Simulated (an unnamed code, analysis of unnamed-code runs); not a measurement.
# V_F in ScOF (P2_1/c), charge 0

Wanted: the geometry of V_F at charge 0 in ScOF (P2_1/c), and the states that it brings. We take a cell of 96 host atoms with 1 F taken out.

Method: plane-wave PAW DFT, PBEsol; relaxation and single points of a defect supercell, in the unnamed code.

**1. Starting point**

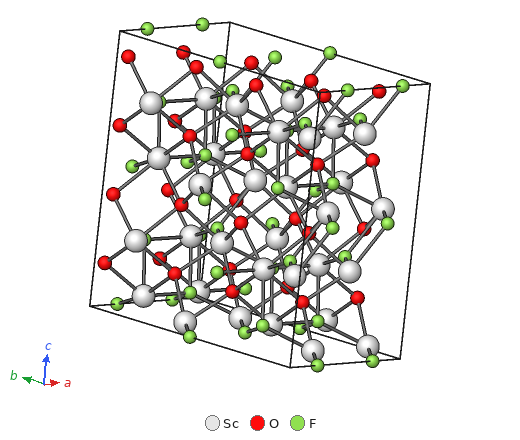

Start, viewed slightly off an axis; scandium white, oxygen red, fluorine green. Bonds to atoms that aren't drawn are left out. Some periodic images of atoms are drawn too.

The cell holds 95 atoms: 32 Sc, 32 O and 31 F. Its edges and angles: a = 10.308 Å, b = 11.472 Å, c = 10.427 Å, α = 94.5°, β = 100.0°, γ = 63.3°. It derives from ScOF (space group P2_1/c). Nearest the centre at fractional (0.140, 0.664, 0.330): Sc6 at 2.12 Å, Sc7 at 2.19 Å, Sc49 at 2.26 Å, O59 at 2.54 Å, F20 at 2.56 Å, F22 at 2.72 Å, F46 at 2.72 Å, F18 at 2.76 Å.

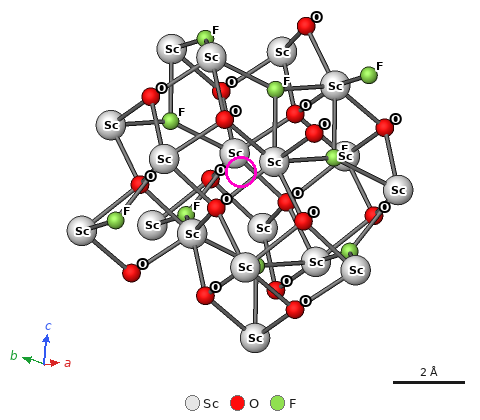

The atoms within 5 Å of the centre. A ring marks the centre wherever it is empty.

Known beforehand: the electronic dielectric constant, principal values (3.32, 3.97, 4.06), and the static one, principal values (9.11, 14.46, 15.47), from a response run on this crystal (DFPT, PBEsol) at that run's own cell.

The cell's shortest repeat is 10.3 Å.

The total moment is held at 1 μB.

**2. Relaxation, PBEsol**

Each atom starts 0.08 Å or so off its site in a random direction. Forces are taken at the zone centre alone. The electron count is odd, so at least one spin is unpaired; this run locks the moment at 1 μB.

The input, q0_M1.relax_smeared/input.yaml:

```yaml
crystal:
  lattice:
    - [5.15376289, 0.0, -0.00558087]
    - [5.15376289, 10.24897956, -0.00558087]
    - [-0.8992495, 0.0, 5.13529377]
  atoms:
    - { symbol: Sc, position: [0.45571843, 0.23601029, 0.28803466] }
    - { symbol: Sc, position: [0.95571843, 0.73601029, 0.28803466] }
    - { symbol: Sc, position: [0.32226099, 0.98601029, 0.21196534] }
    - { symbol: Sc, position: [0.82226099, 0.48601029, 0.21196534] }
    - { symbol: Sc, position: [0.04428157, 0.26398971, 0.71196534] }
    - { symbol: Sc, position: [0.54428157, 0.76398971, 0.71196534] }
    - { symbol: Sc, position: [0.17773901, 0.51398971, 0.78803466] }
    - { symbol: Sc, position: [0.67773901, 0.01398971, 0.78803466] }
    - { symbol: O, position: [0.17059756, 0.37310332, 0.01194354] }
    - { symbol: O, position: [0.67059756, 0.87310332, 0.01194354] }
    - { symbol: O, position: [0.3331958, 0.12310332, 0.48805646] }
    - { symbol: O, position: [0.8331958, 0.62310332, 0.48805646] }
    - { symbol: O, position: [0.32940244, 0.12689668, 0.98805646] }
    - { symbol: O, position: [0.82940244, 0.62689668, 0.98805646] }
    - { symbol: O, position: [0.1668042, 0.37689668, 0.51194354] }
    - { symbol: O, position: [0.6668042, 0.87689668, 0.51194354] }
    - { symbol: F, position: [0.27910227, 0.66363109, 0.65905992] }
    - { symbol: F, position: [0.77910227, 0.16363109, 0.65905992] }
    - { symbol: F, position: [0.14363556, 0.91363109, 0.84094008] }
    - { symbol: F, position: [0.64363556, 0.41363109, 0.84094008] }
    - { symbol: F, position: [0.22089773, 0.83636891, 0.34094008] }
    - { symbol: F, position: [0.72089773, 0.33636891, 0.34094008] }
    - { symbol: F, position: [0.35636444, 0.58636891, 0.15905992] }
    - { symbol: F, position: [0.85636444, 0.08636891, 0.15905992] }
  supercell: [2, 1, 2]
  defects: [{ vacancy: 16 }]
basis:
  ecutwfc: 420
  xc_grid: 2
hamiltonian:
  xc: pbesol
kpoints:
  mp_grid: { grid: [1, 1, 1] }
magnetization:
  spin_polarized: true
  initial_magnetization: 1
  spin_locking: { lock_magnetization: hard }
scf:
  occupations: { method: fermi_dirac, width: 0.01 }
  max_iter: 80
output:
  forces: true
  charged_corrections:
    epsilon: [[3.33, 0.0, -0.09], [0.0, 4.06, 0.0], [-0.09, 0.0, 3.96]]
    static_epsilon: [[9.23, 0.0, -0.78], [0.0, 15.47, 0.0], [-0.78, 0.0, 14.34]]
relax:
  f_tol: 0.01
  max_steps: 80
  random_displacement: { amplitude: 0.08, seed: 7 }
checkpoint:
  write: "../q0_M1.relax_smeared.run"
  compress: false
  write_wavefunctions: true
  write_every: 100000
```

Launch:

```console
$ dft run input.yaml --threads 4 --pin off --max-ram 15073MiB --backend cpu --events-out ev --progress --plain --runs-dir out
```

Numbers of over 12 decimals in the logs are rounded to 6 here.

Log:

```text
[... repeated set-up lines and file paths are left out, and long positions are rounded to six places ...]
Engine: dft, aarch64-unknown-linux-gnu
Pseudopotentials: kind: paw
Pseudopotential: Sc, paw, valence charge 11, recommended cutoff 420 eV (normal), Sc.paw
Pseudopotential: O, paw, valence charge 6, recommended cutoff 420 eV (normal), O.paw
Pseudopotential: F, paw, valence charge 7, recommended cutoff 420 eV (normal), F.paw
Functional definition: PBEsol
  exchange = pbesol_x
  correlation = pbesol_c
Crystal: 95 atoms, lattice volume = 1084.796 Å³
Basis set: ecut = 420 eV, 21205 PW (Γ), exchange–correlation on 144×160×144 points (8 copies of the dense FFT grid, shifted against one another)
Bands: 476, of which v1, the nominal top of the filled ones, is band 381 counted from 1 (380 counted from 0)
Symmetry: 1 space group operations
k-points: 1
Non-local potential: Sc, projectors of the file, l = 0: 3, l = 1: 2, l = 2: 3, l = 3: 1
Non-local potential: O, projectors of the file, l = 0: 2, l = 1: 2, l = 2: 1
Non-local potential: F, projectors of the file, l = 0: 2, l = 1: 2, l = 2: 1
PAW form: soft (Blöchl's): semilocal exchange-correlation on the pseudo side does not see the compensation charge
PAW frozen core: Sc, regenerated for the run's functional, and the local potential with it (the file was generated under x = pbe(κ = 0.804, μ = 0.219515), c = pbe(β = 0.066725))
PAW frozen core: O, regenerated for the run's functional, and the local potential with it (the file was generated under x = pbe(κ = 0.804, μ = 0.219515), c = pbe(β = 0.066725))
PAW frozen core: F, regenerated for the run's functional, and the local potential with it (the file was generated under x = pbe(κ = 0.804, μ = 0.219515), c = pbe(β = 0.066725))
PAW one-centre angular grid: Sc, 590 points (default); XC on 64 Gauss nodes
PAW one-centre angular grid: O, 110 points (default); XC on 64 Gauss nodes
PAW one-centre angular grid: F, 110 points (default); XC on 64 Gauss nodes
Initial density: superposition of atomic densities (chi_scale 0.1, normalization cell, long waves kept (reshape's long-wave potential 0.46 eV rms))
Starting moments: Σ|m| = 1 μB on 95 of 95 sites
Initial wavefunctions: pseudopotential atomic-orbital guess
Functional: x = pbesol(κ = 0.804, μ = 0.123457), c = pbesol(β = 0.046)
SCF iter   1: F=—  HF=-110708.124022 eV  |F-HF|=—  |Δ(HF+E_count)|=         —  Δρ=1.86e-1 (↑1.85e-1 ↓1.86e-1)  dr2=2.37e3  dr2_m=2.09e-2  M=1.000 μB ∫|m|=1.012 μB  β_m=0.30  ethr=3.10e-3  ⟨swp⟩=6.0  Hψ=3170  notcnv=0  defer=124
preconditioner: auto → Resta (q_TF=auto, 2.572 Å⁻¹)  ε∞=7.5  [insulator: Δε(μ)=0.038 eV  Ē_g=9.971 eV  σ=0.010 eV  W_gap=0.74  n_scr=322 (ndim 8)  ℏωp=25.3 eV  f_vac=0.000  D(μ)=47.30/eV (n_scr^D=392)  ε∞_Penn≈7.5]
spin=Collinear: Resta preconditioning applied to the charge; magnetization (m = ρ↑ − ρ↓) channel mixes plain (no charge-response kernel on spin).
SCF iter   2: F=—  HF=-110546.447088 eV  |F-HF|=—  |Δ(HF+E_count)|=    1.62e2  Δρ=5.19e-2 (↑5.12e-2 ↓5.19e-2)  dr2=1.18e2  dr2_m=6.89e-2  M=1.000 μB ∫|m|=1.040 μB  β_m=0.29  ethr=3.10e-3  ⟨swp⟩=4.0  Hψ=2871  notcnv=0  defer=153
SCF iter   3: F=—  HF=-110529.323715 eV  |F-HF|=—  |Δ(HF+E_count)|=    1.71e1  Δρ=2.99e-2 (↑2.97e-2 ↓2.99e-2)  dr2=5.86e1  dr2_m=5.06e-2  M=1.000 μB ∫|m|=1.036 μB  β_m=0.63  ethr=3.10e-3  ⟨swp⟩=2.0  Hψ=1813  notcnv=0  defer=173
SCF iter   4: F=—  HF=-110516.575703 eV  |F-HF|=—  |Δ(HF+E_count)|=    1.27e1  Δρ=1.36e-2 (↑1.36e-2 ↓9.35e-3)  dr2=1.40e1  dr2_m=2.12e-1  M=1.000 μB ∫|m|=1.158 μB  β_m=0.63  ethr=3.10e-3  ⟨swp⟩=4.0  Hψ=1903  notcnv=0  defer=173
SCF iter   5: F=—  HF=-110514.762963 eV  |F-HF|=—  |Δ(HF+E_count)|=    1.81e0  Δρ=1.03e-2 (↑1.03e-2 ↓9.28e-3)  dr2=7.99e0  dr2_m=5.68e-2  M=1.000 μB ∫|m|=1.183 μB  β_m=0.80  ethr=1.84e-3  ⟨swp⟩=4.0  Hψ=1312  notcnv=0  defer=177
SCF iter   6: F=—  HF=-110513.339121 eV  |F-HF|=—  |Δ(HF+E_count)|=    1.42e0  Δρ=5.91e-3 (↑5.91e-3 ↓5.90e-3)  dr2=2.82e0  dr2_m=1.21e-3  M=1.000 μB ∫|m|=1.092 μB  β_m=0.74  ethr=1.05e-3  ⟨swp⟩=4.0  Hψ=1148  notcnv=0  defer=180
SCF iter   7: F=—  HF=-110512.903913 eV  |F-HF|=—  |Δ(HF+E_count)|=   4.35e-1  Δρ=3.75e-3 (↑3.62e-3 ↓3.75e-3)  dr2=1.29e0  dr2_m=2.97e-4  M=1.000 μB ∫|m|=1.060 μB  β_m=0.77  ethr=3.71e-4  ⟨swp⟩=3.0  Hψ=1393  notcnv=0  defer=182
SCF iter   8: F=—  HF=-110512.637420 eV  |F-HF|=—  |Δ(HF+E_count)|=   2.66e-1  Δρ=1.87e-3 (↑1.85e-3 ↓1.87e-3)  dr2=3.07e-1  dr2_m=1.18e-4  M=1.000 μB ∫|m|=1.049 μB  β_m=0.77  ethr=1.69e-4  ⟨swp⟩=3.5  Hψ=1135  notcnv=0  defer=183
SCF iter   9: F=—  HF=-110512.576302 eV  |F-HF|=—  |Δ(HF+E_count)|=   6.11e-2  Δρ=7.55e-4 (↑7.55e-4 ↓7.35e-4)  dr2=6.05e-2  dr2_m=8.56e-5  M=1.000 μB ∫|m|=1.036 μB  β_m=0.74  ethr=4.04e-5  ⟨swp⟩=6.0  Hψ=1408  notcnv=0  defer=181
SCF iter  10: F=—  HF=-110512.558438 eV  |F-HF|=—  |Δ(HF+E_count)|=   1.79e-2  Δρ=2.72e-4 (↑2.72e-4 ↓2.70e-4)  dr2=3.32e-3  dr2_m=2.95e-5  M=1.000 μB ∫|m|=1.034 μB  β_m=0.73  ethr=7.95e-6  ⟨swp⟩=6.0  Hψ=1566  notcnv=0  defer=181
SCF iter  11: F=—  HF=-110512.558476 eV  |F-HF|=—  |Δ(HF+E_count)|=   3.87e-5  Δρ=9.86e-5 (↑9.86e-5 ↓9.79e-5)  dr2=5.83e-4  dr2_m=6.51e-6  M=1.000 μB ∫|m|=1.034 μB  β_m=0.80  ethr=4.36e-7  ⟨swp⟩=5.0  Hψ=1608  notcnv=0  defer=178
SCF iter  12: F=—  HF=-110512.561004 eV  |F-HF|=—  |Δ(HF+E_count)|=   2.53e-3  Δρ=5.37e-5 (↑5.37e-5 ↓5.37e-5)  dr2=1.28e-4  dr2_m=3.48e-7  M=1.000 μB ∫|m|=1.033 μB  β_m=0.77  ethr=7.67e-8  ⟨swp⟩=2.0  Hψ=1461  notcnv=0  defer=178
SCF iter  13: F=—  HF=-110512.561011 eV  |F-HF|=—  |Δ(HF+E_count)|=   7.68e-6  Δρ=3.12e-5 (↑3.12e-5 ↓3.11e-5)  dr2=3.54e-5  dr2_m=1.07e-7  M=1.000 μB ∫|m|=1.033 μB  β_m=0.69  ethr=1.68e-8  ⟨swp⟩=2.0  Hψ=1264  notcnv=0  defer=178
SCF iter  14: F=—  HF=-110512.561012 eV  |F-HF|=—  |Δ(HF+E_count)|=   1.00e-6  Δρ=8.12e-6 (↑8.12e-6 ↓7.89e-6)  dr2=3.26e-6  dr2_m=6.79e-8  M=1.000 μB ∫|m|=1.033 μB  β_m=0.81  ethr=4.65e-9  ⟨swp⟩=2.0  Hψ=1259  notcnv=0  defer=178
SCF iter  15: F=-110512.561014 eV  HF=-110512.561015 eV  |F-HF|=1.91e-7  |Δ(HF+E_count)|=   2.31e-6  Δρ=4.81e-6 (↑4.81e-6 ↓4.71e-6)  dr2=9.04e-7  dr2_m=4.94e-9  M=1.000 μB ∫|m|=1.033 μB  ethr=3.29e-10  ⟨swp⟩=3.5  Hψ=2101  notcnv=0
SCF 1 converged in 15 iterations: F = -110512.561014 eV  dr2 = 9.04e-7
  greatest PAW one-centre occupation: 0.998 electrons in one spin orbital (limit 2), on the Sc atom at site 25 (counted from 0), in its partial waves of l = 0
relax step   1: F+E_penalty+E_count = -110512.56101443 eV  Δ(F+E_penalty+E_count) = +0.000e0 eV  max|allowed force component| = 2.011e0 eV/Å  Δτ_max = 0.0000 Å  (15 SCF iters, dr2 threshold 2.50e-6 eV, accepted)
[... the SCF cycles and remarks between the steps are left out from here to the last step ...]
relax step   2: F+E_penalty+E_count = -110515.42321352 eV  Δ(F+E_penalty+E_count) = -2.862e0 eV  max|allowed force component| = 9.526e-1 eV/Å  Δτ_max = 0.1136 Å  (7 SCF iters, dr2 threshold 1.00e-4 eV, accepted)
relax step   3: F+E_penalty+E_count = -110516.38096066 eV  Δ(F+E_penalty+E_count) = -9.577e-1 eV  max|allowed force component| = 9.989e-2 eV/Å  Δτ_max = 0.0915 Å  (7 SCF iters, dr2 threshold 5.67e-5 eV, accepted)
relax step   4: F+E_penalty+E_count = -110516.39037540 eV  Δ(F+E_penalty+E_count) = -9.415e-3 eV  max|allowed force component| = 3.021e-2 eV/Å  Δτ_max = 0.0217 Å  (7 SCF iters, dr2 threshold 6.24e-7 eV, accepted)
SCF iter   1: F=—  HF=-110516.388787 eV  |F-HF|=—  |Δ(HF+E_count)|=         —  Δρ=1.94e-4 (↑1.94e-4 ↓1.88e-4)  dr2=8.68e-4  dr2_m=3.76e-6  M=1.000 μB ∫|m|=1.034 μB  β_m=0.30  ethr=1.14e-6  ⟨swp⟩=4.5  Hψ=2066  notcnv=0  defer=177
SCF iter   2: F=—  HF=-110516.388609 eV  |F-HF|=—  |Δ(HF+E_count)|=   1.78e-4  Δρ=1.29e-4 (↑1.29e-4 ↓1.25e-4)  dr2=3.79e-4  dr2_m=1.79e-6  M=1.000 μB ∫|m|=1.034 μB  β_m=0.58  ethr=1.14e-7  ⟨swp⟩=1.0  Hψ=1096  notcnv=0  defer=177
SCF iter   3: F=—  HF=-110516.388484 eV  |F-HF|=—  |Δ(HF+E_count)|=   1.25e-4  Δρ=2.24e-5 (↑2.23e-5 ↓2.24e-5)  dr2=1.41e-5  dr2_m=4.09e-8  M=1.000 μB ∫|m|=1.034 μB  β_m=0.57  ethr=4.98e-8  ⟨swp⟩=2.0  Hψ=1295  notcnv=0  defer=177
SCF iter   4: F=—  HF=-110516.390877 eV  |F-HF|=—  |Δ(HF+E_count)|=   2.39e-3  Δρ=9.20e-6 (↑9.20e-6 ↓9.04e-6)  dr2=2.14e-6  dr2_m=8.48e-9  M=1.000 μB ∫|m|=1.034 μB  β_m=0.67  ethr=1.85e-9  ⟨swp⟩=2.5  Hψ=1219  notcnv=0  defer=177
SCF iter   5: F=—  HF=-110516.390878 eV  |F-HF|=—  |Δ(HF+E_count)|=   2.23e-8  Δρ=2.35e-6 (↑2.35e-6 ↓2.31e-6)  dr2=2.26e-7  dr2_m=1.15e-9  M=1.000 μB ∫|m|=1.034 μB  β_m=0.75  ethr=2.81e-10  ⟨swp⟩=2.5  Hψ=1289  notcnv=0  defer=177
SCF iter   6: F=-110516.390878 eV  HF=-110516.390878 eV  |F-HF|=1.08e-8  |Δ(HF+E_count)|=   1.80e-8  Δρ=1.00e-6 (↑9.80e-7 ↓1.00e-6)  dr2=3.63e-8  dr2_m=8.41e-11  M=1.000 μB ∫|m|=1.034 μB  ethr=1.31e-11  ⟨swp⟩=4.5  Hψ=2251  notcnv=0
SCF 5 converged in 6 iterations: F = -110516.390878 eV  dr2 = 3.63e-8
relax step   5: F+E_penalty+E_count = -110516.39087753 eV  Δ(F+E_penalty+E_count) = -5.021e-4 eV  max|allowed force component| = 5.212e-3 eV/Å  Δτ_max = 0.0082 Å  (6 SCF iters, accepted)
NSCF: frozen V_eff on 1 k-points
the band table was solved once a step of the walk had ended and its energy, with any forces and stress, was formed, with the checks that follow a solve (3704 applications of the Hamiltonian). They found nothing against the state; [...]
SCF converged after 6 iterations
Stability checked in part: among states of this total moment the steps that led to this state did not find it unstable. No probe was made; neither looks for a lower state of another moment (fixed_total_moment; see scf.lower_state_search)
Magnetization: 1.0000 μB (381.0000 up, 380.0000 down)
Absolute magnetization: 1.0356 μB (∫|ρ↑−ρ↓|, with the PAW one-centre terms)
Spin contamination: 0.0012 ħ² per cell (⟨S²⟩ above its minimum at these occupations)
Per-site moments (μB) at R_I (Å): [(0.000104762, 0.850135), (0.000807425, 0.850920), (0.00239554, 0.848909), [... 92 left out ...]
Free energy (F): -110516.390878 eV
Harris-Foulkes:  -110516.390878 eV  (|F-HF|=1.08e-8)
Internal energy: -110516.390878 eV  (E = F + TS)
E sigma→0 (E₀):  -110516.390878 eV
Fermi energy:    11.369959 (↑ 11.426279, ↓ 9.614762) eV
--- Per-component energies (eV) ---
  E_band       = -5678.027085
  E_kinetic    = 20465.053147
  E_local      = -52489.295810  (includes V_loc(G=0)·N_el)
  E_nonlocal   = 6369.776042
  E_hartree    = 18578.757284
  E_xc         = -8156.693737
  E_vxc        = -10357.672877  (∫ρ·V_xc dr)
  E_paw        = -40662.321704  (= ΣΔE_a)
  E_vpaw       = -6823.542662  (= ΣTr[D̂ρ^β])
  E_aug_tail   = 0.143027  (compensation charges beyond the density's cutoff)
  E_ewald      = -54628.382861
  E_core_change = 6.573736  (= ΣΔE_core)
  E_smearing   = -0.000000  (= −TS)
  E_closure    = 0.000000  (closes the sum)
  Σ components = -110516.390878   (vs F -110516.390878, Δ=0.00e0)
--- Forces (eV/Å), atoms counted from 1 ---
  atom   1  Sc    -0.00129856    -0.00137054     0.00272154
  atom   2  Sc    -0.00118402     0.00183608     0.00325305
  [... 3 atoms left out ...]
  atom   6  Sc    -0.00371357    -0.00071564    -0.00224585
  atom   7  Sc     0.00127619     0.00521206    -0.00373790
  [... 6 atoms left out ...]
  atom  14  O      0.00055183    -0.00378179     0.00176044
  [... 3 atoms left out ...]
  atom  18  F      0.00046367     0.00105185     0.00251394
  atom  19  F      0.00031488    -0.00059149     0.00121339
  atom  20  F      0.00045172     0.00116462     0.00049062
  [... 1 atom left out ...]
  atom  22  F     -0.00058874    -0.00078830    -0.00410522
  [... 23 atoms left out ...]
  atom  46  F     -0.00128501    -0.00030484     0.00468567
  [... 2 atoms left out ...]
  atom  49  Sc     0.00193340     0.00009495     0.00407716
  [... 9 atoms left out ...]
  atom  59  O     -0.00369285    -0.00125135    -0.00060215
  [... 36 atoms left out ...]
  max |Σ_I F_I| component: 1.42e-5 eV/Å
--- Band table (eV) ---
  k-point 0 ↑: bands = ["-39.5962", "-39.5854", "-39.5757", "-39.5738", [... 468 left out ...] "13.9043", "13.9210", "14.0034", "14.0463"]
  k-point 0 ↓: bands = ["-39.5929", "-39.5836", "-39.5742", "-39.5725", [... 468 left out ...] "13.9257", "13.9374", "14.0333", "14.0639"]
--- Relaxed structure (5 steps of the walk, 5 accepted, 0 SCFs on fresh bases) ---
  F+E_penalty+E_count = -110516.39087753 eV   max|allowed force component| = 5.212e-3 eV/Å
  atoms:
    - { symbol: Sc, position: [0.228476, 0.235448, 0.144566] }
    - { symbol: Sc, position: [0.479474, 0.735663, 0.144039] }
    [... 3 atoms left out ...]
    - { symbol: Sc, position: [0.273465, 0.764708, 0.355670] }
    - { symbol: Sc, position: [0.089763, 0.511383, 0.395671] }
    [... 6 atoms left out ...]
    - { symbol: O, position: [0.413957, 0.626689, 0.493393] }
    [... 3 atoms left out ...]
    - { symbol: F, position: [0.072902, 0.910812, 0.421168] }
    - { symbol: F, position: [0.321712, 0.415712, 0.418067] }
    - { symbol: F, position: [0.113474, 0.833617, 0.173551] }
    [... 1 atom left out ...]
    - { symbol: F, position: [0.178733, 0.586307, 0.081116] }
    [... 23 atoms left out ...]
    - { symbol: F, position: [0.178450, 0.587308, 0.577076] }
    [... 2 atoms left out ...]
    - { symbol: Sc, position: [0.978520, 0.737276, 0.141643] }
    [... 9 atoms left out ...]
    - { symbol: O, position: [0.926881, 0.622590, 0.245994] }
    [... 36 atoms left out ...]
```

Run time: 3 min. Hardware: 4 threads of Arm Neoverse V1, shared host; peak memory 3.1 GiB.

The steps of the relaxation:

```tsv
step	energy less that of the first step (eV)	largest force component (eV/Å)
1	0.0000	2.0109
2	-2.8622	0.9526
3	-3.8199	0.0999
4	-3.8294	0.0302
5	-3.8299	0.0052
```

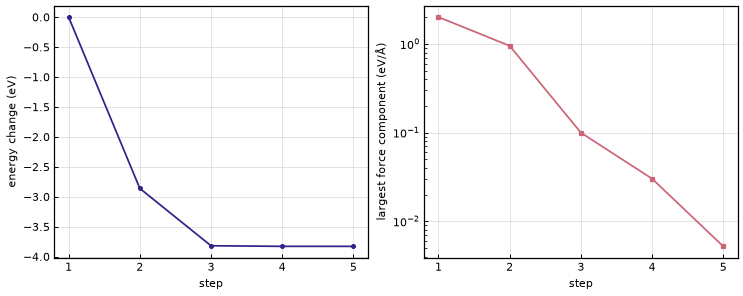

Energy and largest force along the relaxation.

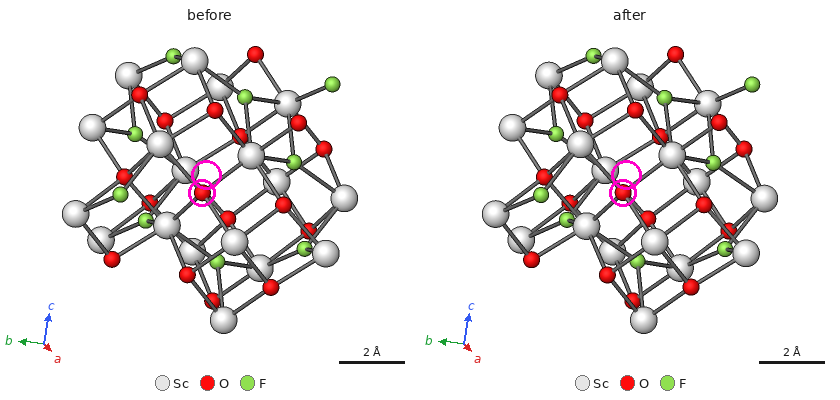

Before and after: the atoms that start within 5 Å of the centre. O59, which moves most, is ringed if it is among them. A ring with no atom in it marks the empty centre.

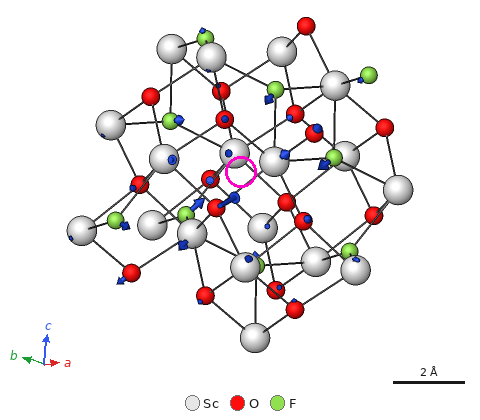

Displacements in the relaxation from the typed sites near the centre, exaggerated, the mean shift taken out; the longest in the cell stands for 0.10 Å. A ring marks the centre wherever it is empty.

The atoms that moved most (Å, from the sites as typed, ahead of the random displacement, the mean shift of all atoms taken out):

```tsv
atom	dx	dy	dz	length
O59	0.094	-0.001	0.021	0.096
F20	0.005	-0.024	0.032	0.040
F19	0.008	0.025	-0.024	0.036
Sc49	0.011	0.017	-0.024	0.032
Sc7	-0.013	-0.023	0.017	0.032
F46	0.006	0.014	-0.025	0.029
F18	-0.011	-0.025	0.008	0.028
O32	-0.019	-0.013	0.014	0.027
```

The largest force component ends at 0.0052 eV/Å, within the tolerance of 0.01 eV/Å. The energy fell by 3.83 eV, counted from the randomly displaced start.

Neighbours of the ideal centre at the end:

```tsv
atom	distance (Å)
Sc6	2.141
Sc7	2.215
Sc49	2.275
O59	2.447
F20	2.528
F46	2.696
F22	2.710
F19	2.734
F18	2.735
```

[end of part 1 of 2]

[Logs are printed without paths, hosts, clocks, repeated set-up lines and the standing remarks that a program may print on its own settings, such as how far it seeks lower states.]

[Hosts, paths, dates, database ids (printed as entryN), source tags and the programs' standing remarks are cut or masked in the printed files.]

[A defect's name tells the site on which it was built; relaxed atoms can leave that site.]

[For some hosts the program warned that the k-mesh of the response run may be too coarse for force constants and the static dielectric constant; such warnings are not shown here.]
